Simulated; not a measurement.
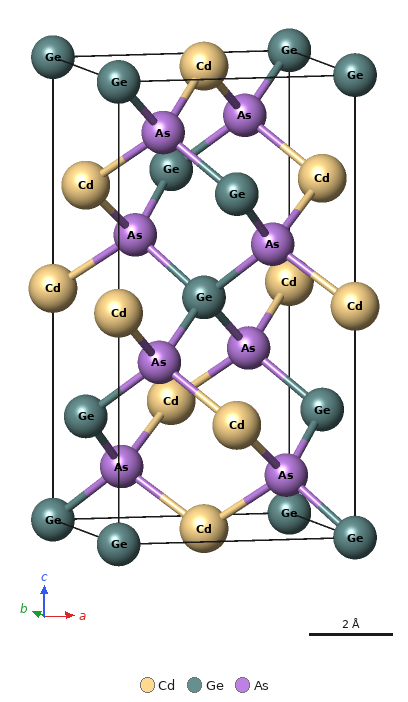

Figure 1. The structure as given in the input (ball-and-stick view of the cell 2 times as large as that of the calculation, set on its symmetry axes, seen slightly off an axis). An atom can appear more than once, as a periodic image. Near neighbours in the periodic cell (some may lie outside the picture): Cd has 4 As at 2.65 Å; Ge has 4 As at 2.45 Å; As has 2 Cd at 2.65 Å and 2 Ge at 2.45 Å.

Run report: CdGeAs2, single-point calculation

The run: single-point calculation of CdGeAs2 (I-42d, 8 atoms in the cell). Method and program: DFT PBEsol, scalar-relativistic, plane waves, PAW, no spin polarisation.

The structure derives from a Materials Project entry. Figures and captions count atoms from 1; the log counts them from 0 in places.

### Input
```yaml
crystal:
  lattice:
    - [-2.9888745628, 2.9888745628, 5.6642966801]
    - [2.9888745628, -2.9888745628, 5.6642966801]
    - [2.9888745628, 2.9888745628, -5.6642966801]
  atoms:
    - { symbol: Cd, position: [0.25, 0.75, 0.5] }
    - { symbol: Cd, position: [0.5, 0.5, 0.0] }
    - { symbol: Ge, position: [0.0, 0.0, 0.0] }
    - { symbol: Ge, position: [0.75, 0.25, 0.5] }
    - { symbol: As, position: [0.875, 0.34621757, 0.97121757] }
    - { symbol: As, position: [0.65378243, 0.625, 0.52878243] }
    - { symbol: As, position: [0.375, 0.90378243, 0.02878243] }
    - { symbol: As, position: [0.09621757, 0.125, 0.47121757] }
basis:
  ecutwfc: 420
kpoints:
  mp_grid: { grid: [4, 4, 4] }
hamiltonian:
  xc: pbesol
scf:
  occupations: { method: gaussian, width: 0.1 }
output:
  forces: true
  stress: true
  eigenvalues: true
```

Hardware: 2 threads of Arm Neoverse V2, 24 GiB of memory available, shared host.

Run as:
```bash
dft run input.yaml --threads 2 --pin off --max-ram 5120MiB --backend cpu --events-out ev --progress --plain --runs-dir out
```

### The program's output
```
Engine: dft, aarch64-unknown-linux-gnu
Pseudopotentials: kind: paw
Pseudopotential: Cd, paw, valence charge 20, recommended cutoff 420 eV (normal), Cd.paw
Pseudopotential: Ge, paw, valence charge 14, recommended cutoff 420 eV (normal), Ge.paw
Pseudopotential: As, paw, valence charge 15, recommended cutoff 420 eV (normal), As.paw
Functional definition: PBEsol
  exchange = pbesol_x
  correlation = pbesol_c
Crystal: 8 atoms, lattice volume = 202.405 Å³
Basis set: ecut = 420 eV, 3943 PW (Γ), exchange–correlation on 96×96×96 points (8 copies of the dense FFT grid, shifted against one another)
Bands: 77, of which v1, the nominal top of the filled ones, is band 64 counted from 1 (63 counted from 0)
Symmetry: 8 space group operations
Space group: I-42d (ITA 122), of the structure as read, at distance tolerance 5.9e-5 Å
k-points: 13 of 64 (time reversal used)
Non-local potential: Cd, projectors of the file, l = 0: 3, l = 1: 2, l = 2: 2, l = 3: 1
Non-local potential: Ge, projectors of the file, l = 0: 2, l = 1: 2, l = 2: 3, l = 3: 1
Non-local potential: As, projectors of the file, l = 0: 2, l = 1: 2, l = 2: 3, l = 3: 1
PAW form: soft (Blöchl's): semilocal exchange-correlation on the pseudo side does not see the compensation charge
PAW frozen core: Cd, regenerated for the run's functional, and the local potential with it (the file was generated under x = pbe(κ = 0.804, μ = 0.2195149727645171), c = pbe(β = 0.06672455060314922))
PAW frozen core: Ge, regenerated for the run's functional, and the local potential with it (the file was generated under x = pbe(κ = 0.804, μ = 0.2195149727645171), c = pbe(β = 0.06672455060314922))
PAW frozen core: As, regenerated for the run's functional, and the local potential with it (the file was generated under x = pbe(κ = 0.804, μ = 0.2195149727645171), c = pbe(β = 0.06672455060314922))
PAW one-centre angular grid: Cd, 590 points (default); XC on 64 Gauss nodes
PAW one-centre angular grid: Ge, 590 points (default); XC on 64 Gauss nodes
PAW one-centre angular grid: As, 590 points (default); XC on 64 Gauss nodes
Initial density: superposition of atomic densities (neutral atoms: chi_scale 0, normalization atom), corrected by the library's trained network
Initial wavefunctions: pseudopotential atomic-orbital guess
Functional: x = pbesol(κ = 0.804, μ = 0.12345679012345678), c = pbesol(β = 0.046)
SCF iter   1: F=—  HF=-44127.642829 eV  |F-HF|=—  |Δ(HF+E_count)|=         —  Δρ=3.66e-3  dr2=3.26e-2  ethr=1.77e-3  ⟨swp⟩=5.8  Hψ=3377  notcnv=0  defer=7
preconditioner: auto → Resta (q_TF=auto, 2.528 Å⁻¹)  ε∞=4.3  [insulator: Δε(μ)=0.222 eV  Ē_g=10.353 eV  σ=0.100 eV  W_gap=0.88  n_scr=60 (ndim 8)  ℏωp=18.8 eV  f_vac=0.125  D(μ)=0.15/eV (n_scr^D=0)  ε∞_Penn≈4.3]
SCF iter   2: F=—  HF=-44127.635077 eV  |F-HF|=—  |Δ(HF+E_count)|=   7.75e-3  Δρ=1.51e-3  dr2=7.04e-3  ethr=2.55e-5  ⟨swp⟩=3.0  Hψ=2066  notcnv=0  defer=9
SCF iter   3: F=—  HF=-44127.633853 eV  |F-HF|=—  |Δ(HF+E_count)|=   1.22e-3  Δρ=5.84e-4  dr2=1.24e-3  ethr=5.50e-6  ⟨swp⟩=2.0  Hψ=1033  notcnv=0
automatic band count: iteration 3 solves 74 bands in place of 77: the levels show a gap, and the empty bands left out lie too high to hold charge; the band table lists the bands solved (type scf.n_extra_bands for more)
SCF iter   4: F=—  HF=-44127.633858 eV  |F-HF|=—  |Δ(HF+E_count)|=   5.31e-6  Δρ=1.71e-4  dr2=8.65e-5  ethr=9.66e-7  ⟨swp⟩=2.0  Hψ=1244  notcnv=0
SCF iter   5: F=—  HF=-44127.633965 eV  |F-HF|=—  |Δ(HF+E_count)|=   1.07e-4  Δρ=7.77e-5  dr2=1.37e-5  ethr=6.76e-8  ⟨swp⟩=2.0  Hψ=1634  notcnv=0
SCF iter   6: F=—  HF=-44127.633974 eV  |F-HF|=—  |Δ(HF+E_count)|=   8.55e-6  Δρ=2.35e-5  dr2=9.41e-7  ethr=1.07e-8  ⟨swp⟩=2.0  Hψ=1713  notcnv=0
SCF iter   7: F=-44127.633975 eV  HF=-44127.633975 eV  |F-HF|=2.58e-8  |Δ(HF+E_count)|=   1.00e-6  Δρ=5.91e-6  dr2=5.60e-8  ethr=7.81e-11  ⟨swp⟩=5.9  Hψ=4038  notcnv=0
SCF 1 converged in 7 iterations: F = -44127.633975 eV  dr2 = 5.60e-8
  greatest PAW one-centre occupation: 1.000 electrons in one spin orbital (limit 2), on the Cd atom at site 1 (counted from 0), in its partial waves of l = 0
SCF converged after 7 iterations
Free energy (F): -44127.633975 eV
Harris-Foulkes:  -44127.633975 eV  (|F-HF|=2.58e-8)
Internal energy: -44127.633186 eV  (E = F + TS)
E sigma→0 (E₀):  -44127.633580 eV
Entropy (-TS):   -0.000789 eV (-0.099 meV/atom)
Fermi energy:    8.350414 eV
--- Per-component energies (eV) ---
  E_band       = -2339.872519
  E_kinetic    = 1643.190742
  E_local      = -20042.490146  (includes V_loc(G=0)·N_el)
  E_nonlocal   = -1760.816786
  E_hartree    = 9743.345192
  E_xc         = -814.145144
  E_vxc        = -886.672179  (∫ρ·V_xc dr)
  E_paw        = -19156.961447  (= ΣΔE_a)
  E_vpaw       = -779.759821  (= ΣTr[D̂ρ^β])
  E_aug_tail   = 0.000627  (compensation charges beyond the density's cutoff)
  E_ewald      = -13746.141730
  E_core_change = 6.385507  (= ΣΔE_core)
  E_smearing   = -0.000789  (= −TS)
  E_closure    = -0.000000  (closes the sum)
  Σ components = -44127.633975   (vs F -44127.633975, Δ=0.00e0)
--- Forces (eV/Å), atoms counted from 1 ---
  atom   1  Cd    -0.00000000    -0.00000000     0.00000000
  atom   2  Cd    -0.00000000     0.00000000    -0.00000000
  atom   3  Ge     0.00000000     0.00000000    -0.00000000
  atom   4  Ge     0.00000000    -0.00000000    -0.00000000
  atom   5  As     0.17454634    -0.00000000    -0.00000000
  atom   6  As     0.00000000    -0.17454634    -0.00000000
  atom   7  As    -0.17454634     0.00000000     0.00000000
  atom   8  As     0.00000000     0.17454634     0.00000000
  max |Σ_I F_I| component: 2.93e-17 eV/Å
--- Stress (GPa, compression-positive) ---
       -0.696591       0.000000       0.000000
        0.000000      -0.696591       0.000000
        0.000000      -0.000000      -0.684933
  P = ⅓ Tr σ = -0.6927 GPa (-6.927 kbar)
--- Band table (eV; the first three rows and the last of 13) ---
  k-point 0: bands = ["-93.8074", "-93.8074", "-54.9137", "-54.9134", "-54.8872", "-54.8872", "-54.8871", "-54.8871", "-26.9632", "-26.9630", "-26.9630", "-26.9629", "-26.9627", "-26.9622", "-26.9615", "-26.9615", "-26.9006", "-26.9001", "-26.8999", "-26.8999", "-26.8710", "-26.8708", "-26.8700", "-26.8700", "-26.8570", "-26.8570", "-26.8569", "-26.8569", "-16.4905", "-16.4905", "-16.4901", "-16.4862", "-16.4829", "-16.4829", "-16.4664", "-16.4649", "-16.4635", "-16.4617", "-4.4907", "-2.3594", "-2.3594", "-2.3521", "-0.8609", "-0.0044", "0.0353", "0.0353", "0.1259", "0.1873", "0.1881", "0.2172", "0.4321", "0.4321", "0.4404", "1.7778", "4.2921", "4.3831", "4.3831", "4.7400", "5.2503", "6.2384", "6.2384", "8.0850", "8.2301", "8.2301", "8.4450", "9.6240", "10.0436", "11.2336", "11.2336", "11.6583", "12.1924", "12.8825", "13.1613", "13.1613"]
  k-point 1: bands = ["-93.8074", "-93.8074", "-54.9136", "-54.9134", "-54.8872", "-54.8872", "-54.8871", "-54.8871", "-26.9632", "-26.9631", "-26.9630", "-26.9629", "-26.9624", "-26.9621", "-26.9617", "-26.9616", "-26.9004", "-26.9001", "-26.9000", "-26.9000", "-26.8708", "-26.8706", "-26.8703", "-26.8702", "-26.8571", "-26.8570", "-26.8569", "-26.8568", "-16.4903", "-16.4903", "-16.4892", "-16.4860", "-16.4840", "-16.4836", "-16.4660", "-16.4651", "-16.4632", "-16.4620", "-4.2108", "-2.8653", "-2.4869", "-2.3860", "-0.4097", "-0.0935", "0.0132", "0.0318", "0.1249", "0.1503", "0.1798", "0.1963", "0.3022", "0.4202", "0.6104", "1.8237", "3.9159", "4.3451", "4.8097", "5.2697", "5.5916", "5.6317", "6.5988", "6.9307", "7.3321", "8.0069", "9.7683", "10.0380", "10.8208", "11.2701", "11.8731", "12.1178", "12.5005", "12.6931", "13.0087", "13.2252"]
  k-point 2: bands = ["-93.8074", "-93.8074", "-54.9135", "-54.9135", "-54.8871", "-54.8871", "-54.8871", "-54.8871", "-26.9632", "-26.9632", "-26.9630", "-26.9630", "-26.9620", "-26.9620", "-26.9618", "-26.9618", "-26.9002", "-26.9002", "-26.9000", "-26.9000", "-26.8705", "-26.8705", "-26.8704", "-26.8704", "-26.8571", "-26.8571", "-26.8568", "-26.8568", "-16.4902", "-16.4902", "-16.4868", "-16.4868", "-16.4849", "-16.4849", "-16.4654", "-16.4654", "-16.4626", "-16.4626", "-3.5819", "-3.5819", "-2.5151", "-2.5151", "-0.0930", "-0.0930", "0.0205", "0.0205", "0.1439", "0.1439", "0.1969", "0.1969", "0.2413", "0.2413", "1.2114", "1.2114", "3.6187", "3.6187", "5.0168", "5.0168", "6.5764", "6.5764", "7.2884", "7.2884", "7.7876", "7.7876", "8.9880", "8.9880", "10.7720", "10.7720", "12.1379", "12.1379", "12.5750", "12.5750", "13.5345", "13.5345"]
  k-point 12: bands = ["-93.8074", "-93.8074", "-54.9135", "-54.9135", "-54.8872", "-54.8872", "-54.8870", "-54.8870", "-26.9635", "-26.9635", "-26.9629", "-26.9629", "-26.9620", "-26.9620", "-26.9616", "-26.9616", "-26.9003", "-26.9003", "-26.8999", "-26.8999", "-26.8709", "-26.8709", "-26.8700", "-26.8700", "-26.8570", "-26.8570", "-26.8569", "-26.8569", "-16.4910", "-16.4910", "-16.4881", "-16.4881", "-16.4824", "-16.4824", "-16.4661", "-16.4661", "-16.4622", "-16.4622", "-3.7301", "-3.7301", "-2.3673", "-2.3673", "-0.1771", "-0.1771", "0.0931", "0.0931", "0.1405", "0.1405", "0.2100", "0.2100", "0.2944", "0.2944", "1.1739", "1.1739", "4.7119", "4.7119", "4.9839", "4.9839", "6.0781", "6.0781", "6.5167", "6.5167", "7.3799", "7.3799", "9.7165", "9.7165", "9.9334", "9.9334", "10.9957", "10.9957", "11.3681", "11.3681", "14.2097", "14.2097"]
```

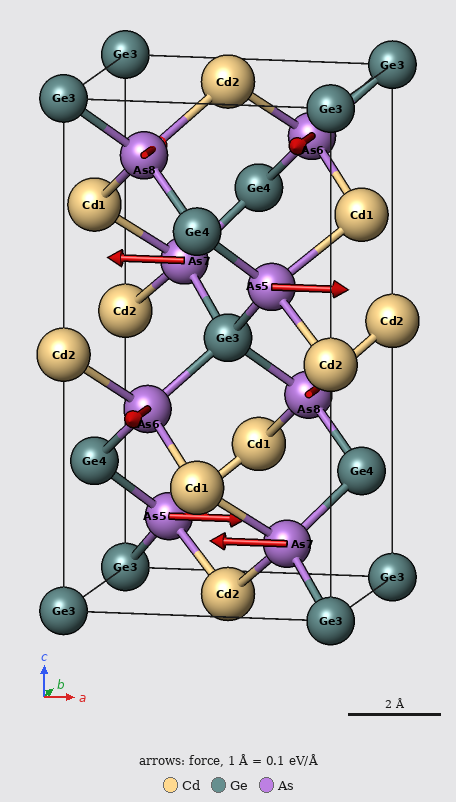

Figure 2. Forces on the atoms as red arrows (ball-and-stick view of the cell 2 times as large as that of the calculation, set on its symmetry axes, seen slightly off an axis; atoms are numbered from 1 in the order of the input). The largest act on all 4 As atoms (0.17 eV/Å). The geometry is not a stationary point of this energy.

### Summary

| quantity | value |
| --- | --- |
| outcome | converged |
| space group (tolerance 0.01 Å) | I-42d (122) |
| electrons treated | 128 |
| free energy | −44127.6340 eV |
| Fermi energy | 8.350 eV |
| gap on the k-point mesh | 0.21 eV |
| pressure | −0.69 GPa |
| largest force (length of the vector) | 0.175 eV/Å |
| wall time | 6.7 s (CPU time 13 s) |
| peak memory | 0.56 GiB |
